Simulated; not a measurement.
## Formation energy and levels of the complex V_B-H2 in BP (F-43m)

Aim: at which Fermi levels does V_B-H2 in BP (F-43m) change its charge? The model is a cell of 64 host atoms with 1 B taken out and 2 H put in.

Method: place-levels on LDA runs: charge-transition levels and formation energies with image-charge correction and potential alignment at the atomic sites.

### 1. The structure

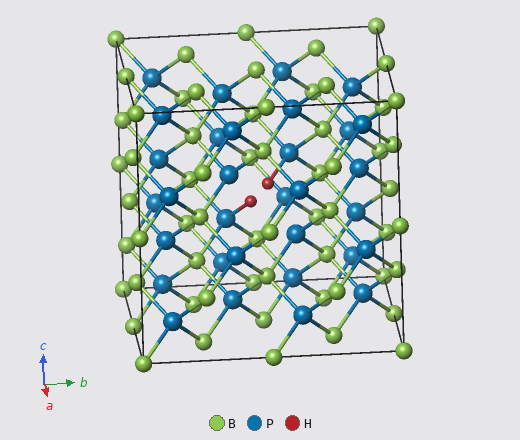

The starting structure, seen slightly off an axis (boron green, phosphorus blue, hydrogen red). Bonds to atoms that aren't drawn are left out. Some periodic images of atoms are drawn too.

The cell holds 65 atoms: 31 B, 32 P and 2 H. Its edges and angles: a = 8.981 Å, b = 8.981 Å, c = 8.981 Å, α = 90.0°, β = 90.0°, γ = 90.0°. It derives from BP (space group F-43m). Nearest the centre at fractional (0.500, 0.500, 0.500): H64 at 0.52 Å, H65 at 0.52 Å, P53 at 1.94 Å, P8 at 1.94 Å, P31 at 1.94 Å, P46 at 1.94 Å, B19 at 3.18 Å, B27 at 3.18 Å.

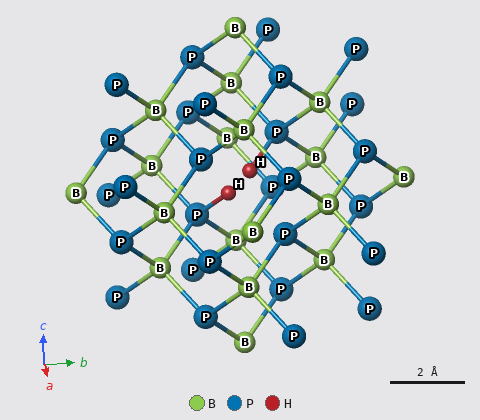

The atoms within 5 Å of the centre.

The host's dielectric constants go in as inputs: 9.30 for the electrons alone, 9.45 with the ions, computed on the host (DFPT, PBEsol, on the LDA cell), and a cell off the functional's own equilibrium shifts the ionic part.

The cell's shortest repeat is 9.0 Å.

### 2. What was run first

A transition level is the Fermi level at which two charge states cost the same, so each charge needs its own total energy, at its own relaxed structure.

Each atom starts 0.05 Å or so off its site in a random direction: a symmetric start keeps its symmetry, and would miss off-centre moves and Jahn–Teller distortions. Forces are taken at the zone centre alone. The cell holds 1 electron more than the neutral one, with a uniform background that keeps it neutral on the whole.

The sampling was tested on the host first: at the k-points planned (1x1x1 Gamma-centred) its energy lies 0.111 eV an atom from the dense-mesh value, so the final energies take a denser sampling.

One state's input; the others differ in charge, spin, start and seed, and in occupations where the table says so.

Contents of qm1.relax_smeared/input.yaml:

```yaml
crystal:
  lattice:
    - [8.98063008, 0.0, 0.0]
    - [0.0, 0.0, -8.98063008]
    - [0.0, 8.98063008, 0.0]
  atoms:
    - { symbol: B, position: [0.0, 0.0, 0.0] }
    - { symbol: B, position: [0.0, 0.25, 0.25] }
[... 5 atom lines left out ...]
    - { symbol: P, position: [0.375, 0.375, 0.375] }
[... 3 atom lines left out ...]
    - { symbol: B, position: [0.25, 0.25, 0.5] }
[... 6 atom lines left out ...]
    - { symbol: B, position: [0.25, 0.5, 0.25] }
[... 4 atom lines left out ...]
    - { symbol: P, position: [0.375, 0.875, 0.375] }
[... 2 atom lines left out ...]
    - { symbol: B, position: [0.25, 0.5, 0.75] }
    - { symbol: B, position: [0.25, 0.75, 0.5] }
[... 2 atom lines left out ...]
    - { symbol: P, position: [0.375, 0.625, 0.625] }
[... 2 atom lines left out ...]
    - { symbol: B, position: [0.5, 0.25, 0.25] }
[... 7 atom lines left out ...]
    - { symbol: B, position: [0.5, 0.25, 0.75] }
[... 1 atom line left out ...]
    - { symbol: B, position: [0.75, 0.25, 0.5] }
[... 1 atom line left out ...]
    - { symbol: P, position: [0.625, 0.375, 0.625] }
[... 3 atom lines left out ...]
    - { symbol: B, position: [0.5, 0.75, 0.25] }
    - { symbol: B, position: [0.75, 0.5, 0.25] }
[... 1 atom line left out ...]
    - { symbol: P, position: [0.625, 0.625, 0.375] }
[... 3 atom lines left out ...]
    - { symbol: B, position: [0.5, 0.75, 0.75] }
    - { symbol: B, position: [0.75, 0.5, 0.75] }
    - { symbol: B, position: [0.75, 0.75, 0.5] }
    - { symbol: P, position: [0.625, 0.625, 0.875] }
[... 3 atom lines left out ...]
    - { symbol: H, position: [0.466325, 0.466325, 0.466325] }
    - { symbol: H, position: [0.466325, 0.533675, 0.533675] }
  host:
    repeats: [2, 2, 2]
    atoms:
      - { symbol: B, position: [0.0, 0.0, 0.0] }
      - { symbol: B, position: [0.0, 0.5, 0.5] }
      # ... 6 more atoms of the perfect host
total_charge: -1
basis:
  ecutwfc: 420
  xc_grid: 2
hamiltonian:
  xc: lda
kpoints:
  mp_grid: { grid: [1, 1, 1] }
scf:
  occupations: { method: fermi_dirac, width: 0.01 }
  max_iter: 60
output:
  forces: true
  charged_corrections:
    epsilon: 9.3
    static_epsilon: 9.45
    defect_position: [0.5, 0.5, 0.5]
relax:
  f_tol: 0.01
  max_steps: 80
  random_displacement: { amplitude: 0.05, seed: 9891 }
checkpoint:
  write: "../qm1.relax_smeared.run"
  compress: false
  write_wavefunctions: true
  write_every: 100000
```

Launch:

```sh
$ dft run input.yaml --threads 4 --pin off --max-ram 7536MiB --backend cpu --events-out ev --progress --plain --runs-dir out
```

The relaxed structure is kept and the sampling changed to a 2×2×2 shifted mesh.

The run of this state that the levels use, under LDA:

Contents of qm1.point/input.yaml:

```yaml
crystal:
  checkpoint: "../qm1.relax_smeared.run"
  host: checkpoint
total_charge: -1
basis:
  ecutwfc: 420
  xc_grid: 2
hamiltonian:
  xc: lda
kpoints:
  mp_grid: { grid: [2, 2, 2], shift: [0.5, 0.5, 0.5] }
scf:
  occupations: { method: fermi_dirac, width: 0.01 }
  max_iter: 60
output:
  forces: true
  eigenvalues: true
  charged_corrections:
    epsilon: 9.3
    static_epsilon: 9.45
    defect_position: [0.5, 0.5, 0.5]
  eigenstates: { localisation: true }
  populations: true
  band_densities: [{ bands: [v1, v1] }, { bands: [c1, c1] }]
  write_density: true
  write_potential: true
  volumetric_format: npy
checkpoint:
  write: "../qm1.point.run"
  compress: false
  write_wavefunctions: false
  write_every: 100000
```

Relaxations under LDA at the zone centre alone; times on 4 threads of Arm Neoverse V1, shared host:

```
charge  moment (μB)  occupations    outcome  steps  largest displacement against the far atoms (Å)  time
    −1            0  fermi-dirac  converged      8                                            0.48  21 s
     0            1  fermi-dirac  converged     16                                            0.37  73 s
    −1            2  fermi-dirac  converged     10                                            0.29  50 s
```

Single points under LDA at a 2×2×2 shifted mesh; times on 4 threads of Arm Neoverse V1, shared host:

```
charge  moment (μB)  occupations    outcome  time
    −1            0  fermi-dirac  converged  37 s
     0            1  fermi-dirac  converged  40 s
    −1            2  fermi-dirac  converged  85 s
```

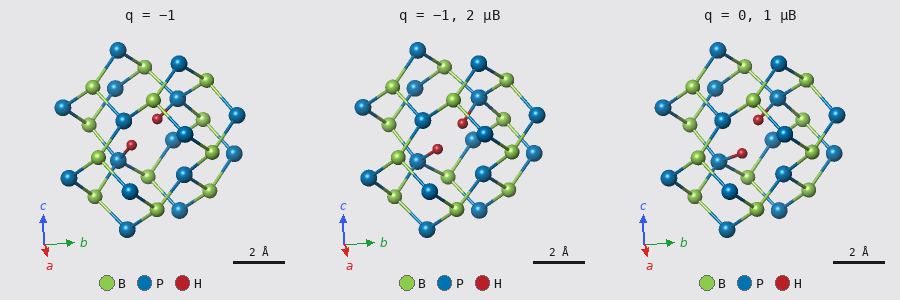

The structures near the centre after relaxation with LDA, by charge.

Distances (Å) from the ideal centre to the nearest atoms after relaxation with LDA:

```
charge  moment (μB)      1.      2.      3.      4.      5.      6.
    −1            0  H 0.82  H 0.82  P 1.95  P 2.08  P 2.08  P 2.09
    −1            2  H 0.77  H 0.78  P 2.03  P 2.04  P 2.15  P 2.16
     0            1  H 0.79  H 0.80  P 2.05  P 2.05  P 2.11  P 2.12
```

### 3. Levels against the band edges, LDA

A charged cell interacts with its images and the background, and its potential has another zero than the host's. place-levels removes the first by a point-charge model, screened by the static dielectric constant since the ions have relaxed around the charge, and the second by comparing potentials at atoms far from the defect.

The host is a run of the defect-free crystal in the same cutoffs, grids and k-points, so that basis and sampling errors cancel in part in the differences. The host is run in a cell of 8 atoms on a matching mesh. Its band edges are searched through the zone by a band path, so the gap is smaller than, or equal to, that on the mesh. Chemical potentials are energies per atom of B (alpha-rhombohedral (B12)) and H (H2 molecule), run with the same functional and cutoff.

Contents of levels.point.yaml:

```yaml
host:
  run: host.point.run
states: [qm1.point.run, q0_M1.point.run, qm1_M2.point.run]
geometry_from:
  qm1.point.run: qm1.relax_smeared.run
  q0_M1.point.run: q0_M1.relax_smeared.run
  qm1_M2.point.run: qm1_M2.relax_smeared.run
chemical_potentials:
  B:
    energy: -149.773834
    dataset: "<sha256 of the dataset>"
  H:
    energy: -15.478237
    dataset: "<sha256 of the dataset>"
epsilon: 9.3
static_epsilon: 9.45
vertical:
  - { from: qm1.point.run, to: qm1.point_neutral.run }
  - { from: qm1_M2.point.run, to: qm1_M2.point_neutral.run }
```

Launch:

```sh
$ dft place-levels levels.point.yaml -- --threads 4 --pin off --max-ram 7536MiB
```

Numbers of over 12 decimals in the logs are rounded to 6 here.

What it wrote:

```text
[... repeated set-up lines and file paths are left out, and long positions are rounded to six places ...]
(0/-1) 0.579 eV above the valence edge, 0.566 eV under the conduction edge
formation energy of charge 0: +2.977 eV with the Fermi level at the valence edge
formation energy of charge -1: +3.555 eV with the Fermi level at the valence edge
vertical -1 to 0: no energy, since no alignment is typed
  the change from vertical[0].from (qm1.point.run) to vertical[0].to (qm1.point_neutral.run): by its potential at epsilon 9.3 it stands at 0.612 0.569 0.429, with an rms radius of about 3.4 Å (1.8 2.0 2.0 Å across the planes of the cell's vectors); [...]
vertical -1 to 0: no energy, since no alignment is typed
  the change from vertical[1].from (qm1_M2.point.run) to vertical[1].to (qm1_M2.point_neutral.run): by its potential at epsilon 9.3 it stands at 0.277 0.499 0.501, with an rms radius of about 6.1 Å (2.8 3.8 3.8 Å across the planes of the cell's vectors); [...]
  edges by lda, gap 1.144 eV; the host is sampled to repeats of 25.40 Å
  the defect's cells are sampled to repeats of 25.40 Å, like sampling
  charge 0: +0.000 eV for its dipole among its images, +0.000 omitted
  charge -1: -27920.5315 eV with its correction of +0.285 eV, at epsilon 9.45, aligned at sites: -0.0438 eV, mean over 35 atomic sites at or beyond 4.49 Å from the defect at [0.5000, 0.5000, 0.5000], with +0.000000 for the charge's moments and without [...]
  charge -1: states[2] (qm1_M2.point.run) stands 1.124 eV higher, with a moment of 2.00 μB against 0.00
  of states[1] (q0_M1.point.run): its moments are held at its close (magnetization.spin_locking), by a field of 0.019 eV a Bohr magneton, and its energy and levels are of the state that this holds: a run that lets them go can end lower
  of states[0] (qm1.point.run): it parts from the run at its places by a charge that spreads by about 2 Å along one vector (1.6 Å or more is wide), by its potential at epsilon 9.3, taken for that of held ions (one typed too small widens it), where the cell [...]
  of states[2] (qm1_M2.point.run): it parts from the run at its places by a charge that spreads by about 3.8 Å along one vector (1.6 Å or more is wide), by its potential at epsilon 9.3, taken for that of held ions (one typed too small widens it), where the [...]
  of vertical[0].from (qm1.point.run): its displacements don't fall off away from the defect: farther atoms stand 0.013 Å off the host's places. [...]
  of vertical[0].to (qm1.point_neutral.run): its displacements don't fall off away from the defect: farther atoms stand 0.013 Å off the host's places. [...]
  of vertical[1].from (qm1_M2.point.run): its moments are held at its close (magnetization.spin_locking), by a field of 0.611 eV a Bohr magneton, and its energy and levels are of the state that this holds: a run that lets them go can end lower; [...]
  of vertical[1].to (qm1_M2.point_neutral.run): its moments are held at its close (magnetization.spin_locking), by a field of 0.026 eV a Bohr magneton, and its energy and levels are of the state that this holds: a run that lets them go can end lower
```

Wall time 0.33 s (4 threads of Arm Neoverse V1, shared host).

Levels between the charges placed, in eV above the valence top:

```
     gap (eV)  (0/−1)
LDA      1.14    0.58
```

Corrections by state:

```
charge  moment (μB)  image terms and alignment (eV)  band filling (eV)  ε used  over the lowest of its charge, as the program ranks them, band filling apart (eV)
     0          1.0                           0.000                  -       -                                                                              0.000
    −1          0.0                           0.285                  -    9.45                                                                              0.000
    −1          2.0                           0.262                  -    9.45                                                                              1.124
```

The charged structures listed were also run neutral, and place-levels reads from each pair, by the potential or the spins, how wide the charge is by which they differ; that can be the carrier of either run.

```
charge  rms radius (Å)  spread where it is widest against the cell (Å)  wide from (Å)  reading
    −1             3.4                                            2.02           1.56     wide
```

The neutral runs of these pairs need not share the spin of the lowest neutral state, and very wide values only mean spread over the cell.

From the program's caveats on the states, each cut to its opening words:

- charge 0 (1 μB): its moments are held at its close (magnetization.spin_locking), by a field of 0.019 eV a Bohr magneton, and its energy and levels are of the state that this [...]
- charge −1: it parts from the run at its places by a charge that spreads by about 2 Å along one vector (1.6 Å or more is wide), by its potential at epsilon 9.3, taken for [...]
- charge −1: its alignment with the host at atomic sites is doubtful: the mean over the far sites moves by -0.0675 eV from their farther parts to their nearer, more than [...]
- charge −1: the host's ions (past the first shell or, of a walk that freed a part, those that it held) aren't shown at rest: they stand up to 0.055 Å off their sites, 5.37 [...]
- charge −1: its displacements don't fall off away from the defect: farther atoms stand 0.013 Å off the host's places
- charge −1 (2 μB): it parts from the run at its places by a charge that spreads by about 3.8 Å along one vector (1.6 Å or more is wide), by its potential at epsilon 9.3, taken [...]
- charge −1 (2 μB): its alignment with the host at atomic sites is doubtful: the mean over the far sites moves by -0.0884 eV from their farther parts to their nearer, more than [...]
- charge −1 (2 μB): the host's ions (past the first shell or, of a walk that freed a part, those that it held) aren't shown at rest: they stand up to 0.059 Å off their sites, 6.38 [...]
- charge −1 (2 μB): its moments are held at its close (magnetization.spin_locking), by a field of 0.611 eV a Bohr magneton, and its energy and levels are of the state that this [...]

The host's formation energy from the elements is -0.453 eV per atom; it sets how far the chemical potentials can move.

Limit set by the element alone; other compounds of these elements are not counted. Chemical potentials from the elements' reference states: B 0.00 eV, P -0.91 eV, H 0.00 eV. Formation energies (B-rich), with the Fermi level at the valence top and at the conduction bottom (gap 1.14 eV):

```
charge  at valence top (eV)  at conduction bottom (eV)  correction included (eV)
     0                 2.98                       2.98                      0.00
    −1                 3.56                       2.41                      0.28
```

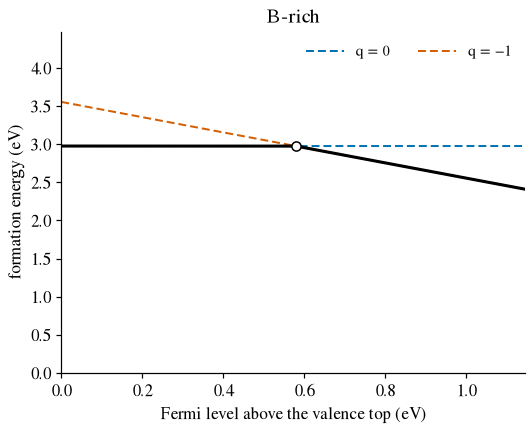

Formation energy against Fermi level; the thick line follows the lowest charge state and circles mark the transition levels.

Limit set by the element alone; other compounds of these elements are not counted. Chemical potentials from the elements' reference states: P 0.00 eV, B -0.91 eV, H 0.00 eV. Formation energies (P-rich), with the Fermi level at the valence top and at the conduction bottom (gap 1.14 eV):

```
charge  at valence top (eV)  at conduction bottom (eV)  correction included (eV)
     0                 2.07                       2.07                      0.00
    −1                 2.65                       1.51                      0.28
```

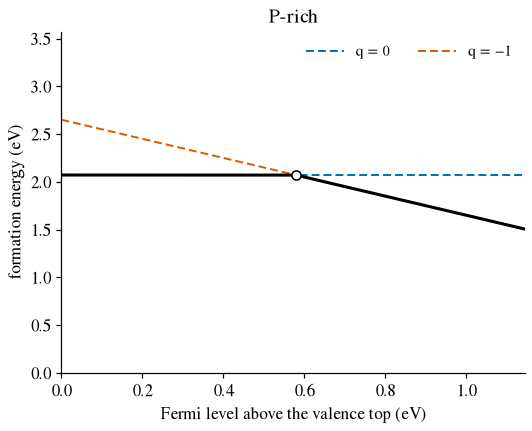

Formation energy against Fermi level; the thick line follows the lowest charge state and circles mark the transition levels.

Charge transition levels, in eV, zero at the valence-band top of the host:

```
        conduction bottom  valence top
V_B-H2               1.14         0.00
```

```
         level  energy (eV)
V_B-H2  (0/−1)         0.58
```

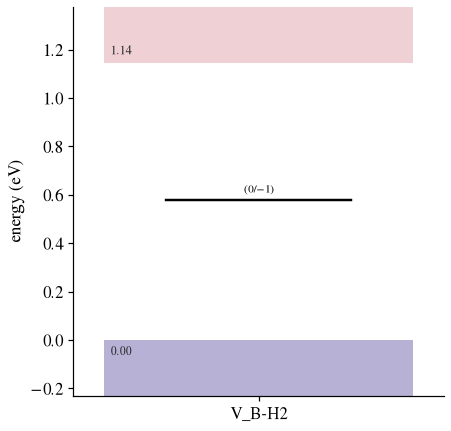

Charge transition levels. Shaded: valence and conduction bands.

### 4. Another choice

In this try the input is made faulty on purpose, to show what that does.

Another version of the file is tried.

levels.try1.yaml is levels.point.yaml with these lines changed:

```diff
+defect_position:
+  qm1.point.run: [0.75, 0.75, 0.75]
+  qm1_M2.point.run: [0.0, 0.0, 0.0]
```

Launch:

```sh
$ dft place-levels levels.try1.yaml -- --threads 4 --pin off --max-ram 7536MiB
```

What it wrote:

```text
Error: states: the alignment at the far atoms does not stand for every charged run (states[0] (qm1.point.run): no potential alignment: what the cell's atoms and the host's sites leave over but for strayed atoms and the sites that these left (strays included: [...]
```

It took 0.31 s on 4 threads of Arm Neoverse V1, shared host.

The change: the charge placed away from the defect.

No levels were formed: the file was rejected.

### 5. Summary of results

* gap of the host: 1.14 eV (LDA)
* level (0/minus 1): 0.58 eV above the valence top
* lowest of the charges placed, just above the valence top (0.02 eV): 0
* lowest of the charges placed, just below the conduction bottom (0.02 eV): −1
* lowest formation energy at mid-gap of the charges run, B-rich: 2.98 eV
* lowest formation energy at mid-gap of the charges run, P-rich: 2.07 eV

What this shows: Of the charges placed (−1 and 0), the lowest changes at 0.58 eV (0/−1) above the valence top, in a gap of 1.14 eV. Charges above 0 and below −1 were not placed, so these runs say nothing of levels that involve them. States placed: 0 at 1 μB; −1 at 0 μB and 2 μB. Other spin states or structures, where not listed, weren't placed. H is taken at its element; compounds, which aren't counted here, bound the chemical potentials and would shift these formation energies. The program doubts the alignment of potentials for at least one state, a sign that the cell is small. Limits: the images are only 9.0 Å apart; LDA makes the gap too small and tends to spread out bound carriers; force components of up to 0.65 eV/Å remain in a run at the final settings.

[Logs are printed without paths, hosts, clocks, repeated set-up lines and the standing remarks that a program may print on its own settings, such as how far it seeks lower states.]

[Hosts, paths, dates, database ids (printed as entryN), source tags and the programs' standing remarks are cut or masked in the printed files.]

[Where a table of states has a column of steps, it counts the stored structures, which are thinned; the runs took as many ionic steps or more.]

[A defect's name tells the site on which it was built; relaxed atoms can leave that site.]

[For some hosts the program warned that the k-mesh of the response run may be too coarse for force constants and the static dielectric constant; such warnings are not shown here.]
